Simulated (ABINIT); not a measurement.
# Rhodium (Fm-3m): phonons and their coupling to the electrons, part 3 of 5

How strong is the electron-phonon coupling in Rhodium (Fm-3m)?

ABINIT 10.8.3; DFT PBEsol, scalar-relativistic, plane waves, PseudoDojo norm-conserving pseudopotentials.

So far. Step 3 (Relaxation): The volume changes by -1.0 % in this run and stands -1.0 % from the first cell. Step 4 (Self-consistent run for the response): The cell stands at -1.2 GPa: the relaxation ran with a smoothed and higher cutoff, and the difference is a stress of the finite basis. The relaxed cell has a = 3.783 Å (conventional setting).

The database entry behind the starting cell differs from later determinations by our own check (an axis about 0.2 % short against later determinations), so it need not match the best structure at ambient conditions.

### 7. Dispersion

anaddb transforms the dynamical matrices to force constants and back along the path; points of the mesh come back as solved, but for the sum rule and, in polar crystals, the LO-TO term at Γ; the rest is interpolation.

anaddb.abi

```
ddb_filepath "all_DDB"
output_file "anaddb.abo"
outdata_prefix "anaddb"
ifcflag 1
ngqpt 4 4 4
nqshft 1
q1shft 0.0 0.0 0.0
asr 1
chneut 0
dipdip 0
dipquad 0
quadquad 0
enunit 0
eivec 0
nph1l 62
qph1l 
    0.0 0.0 0.0 1.0
    0.05 0.0 0.05 1.0
    0.1 0.0 0.1 1.0
    0.15 0.0 0.15 1.0
    0.2 0.0 0.2 1.0
    0.25 0.0 0.25 1.0
    0.3 0.0 0.3 1.0
    0.35 0.0 0.35 1.0
    0.4 0.0 0.4 1.0
    0.45 0.0 0.45 1.0
    0.5 0.0 0.5 1.0
    0.5125 0.025 0.5125 1.0
    0.525 0.05 0.525 1.0
    0.5375 0.075 0.5375 1.0
    0.55 0.1 0.55 1.0
    0.5625 0.125 0.5625 1.0
    0.575 0.15 0.575 1.0
    0.5875 0.175 0.5875 1.0
    0.6 0.2 0.6 1.0
    0.6125 0.225 0.6125 1.0
    0.625 0.25 0.625 1.0
    0.375 0.375 0.75 1.0
    0.3375 0.3375 0.675 1.0
    0.3 0.3 0.6 1.0
    0.2625 0.2625 0.525 1.0
    0.225 0.225 0.45 1.0
    0.1875 0.1875 0.375 1.0
    0.15 0.15 0.3 1.0
    0.1125 0.1125 0.225 1.0
    0.075 0.075 0.15 1.0
    0.0375 0.0375 0.075 1.0
    0.0 0.0 0.0 1.0
    0.05 0.05 0.05 1.0
    0.1 0.1 0.1 1.0
    0.15 0.15 0.15 1.0
    0.2 0.2 0.2 1.0
    0.25 0.25 0.25 1.0
    0.3 0.3 0.3 1.0
    0.35 0.35 0.35 1.0
    0.4 0.4 0.4 1.0
    0.45 0.45 0.45 1.0
    0.5 0.5 0.5 1.0
    0.5 0.475 0.525 1.0
    0.5 0.45 0.55 1.0
    0.5 0.425 0.575 1.0
    0.5 0.4 0.6 1.0
    0.5 0.375 0.625 1.0
    0.5 0.35 0.65 1.0
    0.5 0.325 0.675 1.0
    0.5 0.3 0.7 1.0
    0.5 0.275 0.725 1.0
    0.5 0.25 0.75 1.0
    0.5 0.225 0.725 1.0
    0.5 0.2 0.7 1.0
    0.5 0.175 0.675 1.0
    0.5 0.15 0.65 1.0
    0.5 0.125 0.625 1.0
    0.5 0.1 0.6 1.0
    0.5 0.075 0.575 1.0
    0.5 0.05 0.55 1.0
    0.5 0.025 0.525 1.0
    0.5 0.0 0.5 1.0
```

mrgddb.in

```
all_DDB
merged
8
dfpt_gammao_DDB
dfpt_qo_DS1_DDB
dfpt_qo_DS2_DDB
dfpt_qo_DS3_DDB
dfpt_qo_DS4_DDB
dfpt_qo_DS5_DDB
dfpt_qo_DS6_DDB
dfpt_qo_DS7_DDB
```

Started as:

```console
$ mrgddb < mrgddb.in > mrgddb.log
$ OMP_NUM_THREADS=1 anaddb anaddb.abi > anaddb.log
```

Numbers of over 12 decimals in the logs are rounded to 6 here.

anaddb.abo, the main output file:

```text
[banners, grids, parts of the stress and lines that vanish by symmetry left out]
-outvars_anaddb: echo values of input variables ----------------------

 Flags :
[...]
Phonon wavevector (reduced coordinates) :  0.00000  0.00000  0.00000
 Phonon energies in Hartree :
[...]
Phonon frequencies in cm-1    :
-  0.000000E+00  0.000000E+00  0.000000E+00
[...]
Phonon wavevector (reduced coordinates) :  0.05000  0.00000  0.05000
 Phonon energies in Hartree :
[...]
Phonon frequencies in cm-1    :
-  3.078669E+01  3.078669E+01  5.399196E+01
[...]
Phonon wavevector (reduced coordinates) :  0.10000  0.00000  0.10000
 Phonon energies in Hartree :
[...]
Phonon frequencies in cm-1    :
-  6.108199E+01  6.108199E+01  1.048729E+02
[...]
Phonon wavevector (reduced coordinates) :  0.15000  0.00000  0.15000
 Phonon energies in Hartree :
[...]
Phonon frequencies in cm-1    :
-  9.006922E+01  9.006922E+01  1.497395E+02
[...]
Phonon wavevector (reduced coordinates) :  0.20000  0.00000  0.20000
 Phonon energies in Hartree :
[...]
Phonon frequencies in cm-1    :
-  1.166136E+02  1.166136E+02  1.862212E+02
  Phonon wavevector (reduced coordinates) :  0.25000  0.00000  0.25000
 Phonon energies in Hartree :
[...]
Phonon frequencies in cm-1    :
-  1.396016E+02  1.396016E+02  2.129127E+02
  Phonon wavevector (reduced coordinates) :  0.30000  0.00000  0.30000
 Phonon energies in Hartree :
[...]
Phonon frequencies in cm-1    :
-  1.583199E+02  1.583199E+02  2.297599E+02
  Phonon wavevector (reduced coordinates) :  0.35000  0.00000  0.35000
 Phonon energies in Hartree :
[...]
Phonon frequencies in cm-1    :
-  1.725815E+02  1.725815E+02  2.381866E+02
  Phonon wavevector (reduced coordinates) :  0.40000  0.00000  0.40000
 Phonon energies in Hartree :
[...]
Phonon frequencies in cm-1    :
-  1.825488E+02  1.825488E+02  2.408053E+02
  Phonon wavevector (reduced coordinates) :  0.45000  0.00000  0.45000
 Phonon energies in Hartree :
[...]
Phonon frequencies in cm-1    :
-  1.884472E+02  1.884472E+02  2.406851E+02
  Phonon wavevector (reduced coordinates) :  0.50000  0.00000  0.50000
 Phonon energies in Hartree :
[...]
Phonon frequencies in cm-1    :
-  1.904028E+02  1.904028E+02  2.403230E+02
  Phonon wavevector (reduced coordinates) :  0.51250  0.02500  0.51250
 Phonon energies in Hartree :
[...]
Phonon frequencies in cm-1    :
-  1.902705E+02  1.905946E+02  2.400959E+02
  Phonon wavevector (reduced coordinates) :  0.52500  0.05000  0.52500
 Phonon energies in Hartree :
[...]
Phonon frequencies in cm-1    :
-  1.898754E+02  1.911673E+02  2.394187E+02
  Phonon wavevector (reduced coordinates) :  0.53750  0.07500  0.53750
 Phonon energies in Hartree :
[...]
Phonon frequencies in cm-1    :
-  1.892223E+02  1.921126E+02  2.383027E+02
[...]
Phonon wavevector (reduced coordinates) :  0.50000  0.17500  0.67500
 Phonon energies in Hartree :
[...]
Phonon frequencies in cm-1    :
-  1.908110E+02  1.988730E+02  2.220644E+02
  Phonon wavevector (reduced coordinates) :  0.50000  0.15000  0.65000
 Phonon energies in Hartree :
[...]
Phonon frequencies in cm-1    :
-  1.906658E+02  1.963049E+02  2.262181E+02
  Phonon wavevector (reduced coordinates) :  0.50000  0.12500  0.62500
 Phonon energies in Hartree :
[...]
Phonon frequencies in cm-1    :
-  1.905413E+02  1.942585E+02  2.300891E+02
  Phonon wavevector (reduced coordinates) :  0.50000  0.10000  0.60000
 Phonon energies in Hartree :
[...]
Phonon frequencies in cm-1    :
-  1.904554E+02  1.927148E+02  2.335269E+02
  Phonon wavevector (reduced coordinates) :  0.50000  0.07500  0.57500
 Phonon energies in Hartree :
[...]
Phonon frequencies in cm-1    :
-  1.904109E+02  1.916238E+02  2.363859E+02
  Phonon wavevector (reduced coordinates) :  0.50000  0.05000  0.55000
 Phonon energies in Hartree :
[...]
Phonon frequencies in cm-1    :
-  1.903980E+02  1.909172E+02  2.385352E+02
  Phonon wavevector (reduced coordinates) :  0.50000  0.02500  0.52500
 Phonon energies in Hartree :
[...]
Phonon frequencies in cm-1    :
-  1.904002E+02  1.905268E+02  2.398702E+02
  Phonon wavevector (reduced coordinates) :  0.50000  0.00000  0.50000
 Phonon energies in Hartree :
[...]
Phonon frequencies in cm-1    :
-  1.904028E+02  1.904028E+02  2.403230E+02
-
```

Elapsed: 0.52 s, on 1 thread of Arm Neoverse V1, shared host.

This step gave:

* lowest frequency on the path: 0 cm⁻¹

Anaddb. Phonon branches along the path, in cm⁻¹:

```tsv
point	branch 1	branch 2	branch 3
Γ	0	0	0
X	190	190	240
U	178	207	220
jump to K	178	207	220
Γ	0	0	0
L	143	143	249
W	191	209	209
X	190	190	240
```

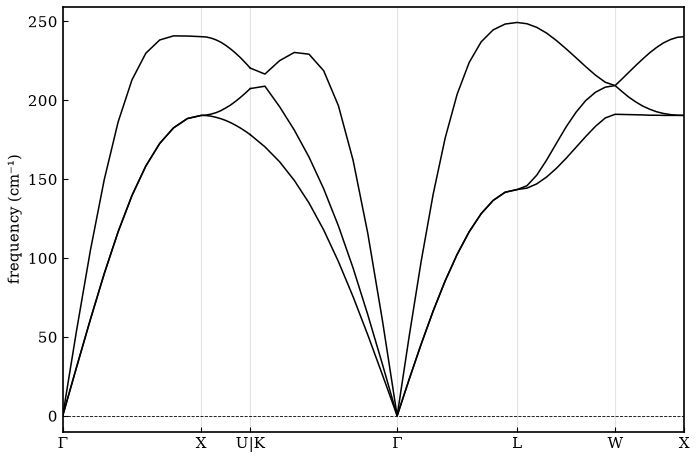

Phonon branches along the path.

All branches are real along the path.

### 8. Sums over the zone

Sums over the zone need many more wavevectors than were solved, so the interpolation is sampled on a dense mesh.

anaddb.abi

```
ddb_filepath "all_DDB"
output_file "anaddb.abo"
outdata_prefix "anaddb"
ifcflag 1
ngqpt 4 4 4
nqshft 1
q1shft 0.0 0.0 0.0
asr 1
chneut 0
dipdip 0
dipquad 0
quadquad 0
prtdos 2
ng2qpt 21 21 21
dosdeltae 4.5563e-06
ntemper 11
temperinc 100.0
tempermin 0.0
```

Started as:

```console
$ OMP_NUM_THREADS=1 anaddb anaddb.abi > anaddb.log
```

anaddb.abo, the main output file:

```text
[banners, grids, parts of the stress and lines that vanish by symmetry left out]
-outvars_anaddb: echo values of input variables ----------------------

 Flags :
     ifcflag         1
 Miscellaneous information :
         asr         1
      chneut         0
 Interatomic Force Constants Inputs :
      dipdip         0
     dipquad         0
    quadquad         0
      ifcana         0
      ifcout         0
 Description of grid 1 :
        brav         1
       ngqpt         4         4         4
      nqshft         1
      q1shft
                     0.00000000E+00  0.00000000E+00  0.00000000E+00
 Phonon DOS information :
   dosdeltae  4.55630000E-06
    dossmear  4.55633525E-06
 Description of grid 2 (Fourier interp. or BZ sampling):
      ng2qpt        21        21        21
      ngrids         4
      q2shft         0.00000000E+00  0.00000000E+00  0.00000000E+00

================================================================================

 read the DDB information and perform some checks

  ==== Info on the Cryst% object ====
 Real(R)+Recip(G) space primitive vectors, cartesian coordinates (Bohr,Bohr^-1):
 R(1)=  0.0000000  3.5746566  3.5746566  G(1)= -0.1398736  0.1398736  0.1398736
 R(2)=  3.5746566  0.0000000  3.5746566  G(2)=  0.1398736 -0.1398736  0.1398736
 R(3)=  3.5746566  3.5746566  0.0000000  G(3)=  0.1398736  0.1398736 -0.1398736
 Unit cell volume ucvol=  9.1355139E+01 bohr^3
 Angles (23,13,12)=  6.00000000E+01  6.00000000E+01  6.00000000E+01 degrees
 Time-reversal symmetry is present
 Reduced atomic positions [iatom, xred, symbol]:
    1)    0.0000000  0.0000000  0.0000000  Rh

 DDB file with 8 blocks has been read.

================================================================================

 Calculation of the interatomic forces

       Homogeneous q point set in the B.Z.
 Grid q points  :       64
  1)   0.00000000E+00  0.00000000E+00  0.00000000E+00
  2)   2.50000000E-01  0.00000000E+00  0.00000000E+00
  3)   5.00000000E-01  0.00000000E+00  0.00000000E+00
  4)  -2.50000000E-01  0.00000000E+00  0.00000000E+00
  5)   0.00000000E+00  2.50000000E-01  0.00000000E+00
  6)   2.50000000E-01  2.50000000E-01  0.00000000E+00
  7)   5.00000000E-01  2.50000000E-01  0.00000000E+00
  8)  -2.50000000E-01  2.50000000E-01  0.00000000E+00
  9)   0.00000000E+00  5.00000000E-01  0.00000000E+00
 10)   2.50000000E-01  5.00000000E-01  0.00000000E+00
 11)   5.00000000E-01  5.00000000E-01  0.00000000E+00
 12)  -2.50000000E-01  5.00000000E-01  0.00000000E+00
 13)   0.00000000E+00 -2.50000000E-01  0.00000000E+00
 14)   2.50000000E-01 -2.50000000E-01  0.00000000E+00
[...]
58)   2.50000000E-01  5.00000000E-01 -2.50000000E-01
 59)   5.00000000E-01  5.00000000E-01 -2.50000000E-01
 60)  -2.50000000E-01  5.00000000E-01 -2.50000000E-01
 61)   0.00000000E+00 -2.50000000E-01 -2.50000000E-01
 62)   2.50000000E-01 -2.50000000E-01 -2.50000000E-01
 63)   5.00000000E-01 -2.50000000E-01 -2.50000000E-01
 64)  -2.50000000E-01 -2.50000000E-01 -2.50000000E-01

 The interatomic forces have been obtained

================================================================================

 Calculation of phonon density of states

 Average speed of sound partial sums:     0.1783429861E-02 (at units)
-                                   =           3.9016 [km/s]

 Debye frequency from partial sums:     0.1543459970E-02 (Ha)
-                                 =     0.1015547875E+02 (THz)
-Debye temperature from partial sums:     0.4873861104E+03 (K)

 Average speed of sound:     0.1914902382E-02 (at units)
-                      =           4.1892 [km/s]

 Debye frequency from DOS:     0.1657242170E-02 (Ha)
-                        =     0.1090412966E+02 (THz)
-Debye temperature from DOS:     0.5233156874E+03 (K)

-
```

The job ended after 0.71 s (1 thread).

Numbers from this step:

| Item | Value |
| --- | --- |
| share of modes beyond 3i cm⁻¹ on the dense interpolated mesh | 0 |
| zero-point energy per atom | 33.6 meV |
| heat capacity at 300 K | 23.37 J/(mol atoms K) |
| vibrational entropy at 300 K | 30.14 J/(mol atoms K) |

The phonon density of states has structure finer than the step of the table below, so its rows give means over 25 cm⁻¹, whole bins alone (the curve runs from -30 to 278 cm⁻¹). Peaks (cm⁻¹: height): 188.0: 0.0320, 234.0: 0.0573.

Tetrahedra. Table of phonon density of states by wavenumber; means over each step:

```tsv
wavenumber (cm⁻¹)	phonon density of states (1/cm⁻¹/cell)
0	2.8e-6
25	1.6e-4
50	7.7e-4
75	0.00200
100	0.00426
125	0.00925
150	0.0223
175	0.0292
200	0.0168
225	0.0290
250	0.00617
```

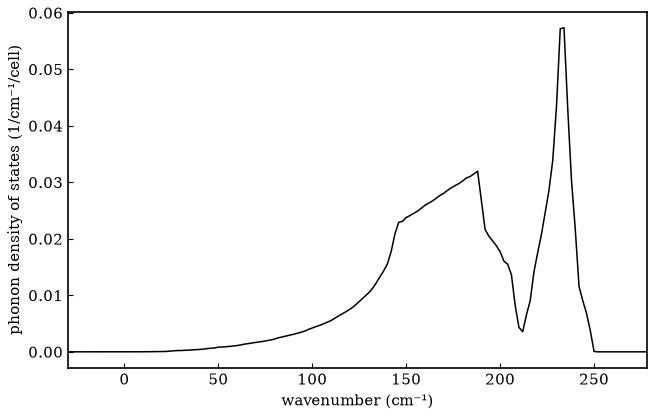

Phonon density of states against wavenumber.

Harmonic thermodynamic functions per atom, summed over the density of states scaled to three modes an atom; melting is ignored. Thermodynamic functions:

```tsv
T (K)	F_vib (meV/atom)	S (J/mol-atom/K)	C_V (J/mol-atom/K)
0	33.6	0	0
50	33.42	1.5	4.647
100	31.05	8.089	14.65
200	15.62	20.98	21.6
300	-11.13	30.14	23.37
400	-46.06	36.97	24.04
500	-87.28	42.38	24.36
600	-133.6	46.83	24.54
700	-184.1	50.62	24.64
800	-238.3	53.92	24.71
900	-295.8	56.83	24.76
1000	-356	59.44	24.8
```

At 300 K the heat capacity has reached 94 % of the Dulong-Petit value.

### 9. Levels on a dense mesh

The coupling is a sum over pairs of states at the Fermi level and needs a much denser mesh than the density does.

nscf.abi

```
# bands on a dense mesh
iscf -2
getden_filepath "gso_DEN"
tolwfr 1.0d-16
nbdbuf 2
prtwf 1

# basis, mesh and filling
ecut 40.0
ngkpt 24 24 24
nshiftk 1
shiftk 0.0 0.0 0.0
istwfk *1
occopt 7
tsmear 0.01
nband 15
nstep 100
diemac 1000000.0
prtebands 0
prtgsr 0

# cell and atoms
acell 3*1.0 Angstrom
rprim 
    0.0 1.891626812 1.891626812
    1.891626812 0.0 1.891626812
    1.891626812 1.891626812 0.0
ntypat 1
znucl 45
natom 1
typat 1
xred 
    0.0 0.0 0.0
pp_dirpath "./pseudo"
pseudos "Rh.upf"
```

Started as:

```console
$ OMP_NUM_THREADS=1 mpirun -n 4 abinit nscf.abi > nscf.log
```

nscf.abo, the main output file:

```text
[banners, grids, parts of the stress and lines that vanish by symmetry left out]
- input  file    -> nscf.abi
- output file    -> nscf.abo
- root for input  files -> nscfi
[...]
Symmetries : space group Fm -3 m (#225); Bravais cF (face-center cubic)
[...]
mpw =        1125          nfft =       27000          nkpt =         413
[...]
== DATASET  1 ==================================================================
[...]
cutoff_energies: {ecut:  40.0, pawecutdg:  -1.0, }
[...]
-outvars: echo values of variables after computation
            acell      1.8897261259E+00  1.8897261259E+00  1.8897261259E+00 Bohr
================================================================================
```

The job ended after 40 s (4 MPI ranks).

(Continued in part 4 of 5.)

[Host names and launcher messages were left out of these logs when they were recorded.]

[Logs are printed without paths, hosts, clocks, repeated set-up lines and the standing remarks that a program may print on its own settings, such as how far it seeks lower states.]

[Hosts, paths, dates, database ids (printed as entryN), source tags and the programs' standing remarks are cut or masked in the printed files.]
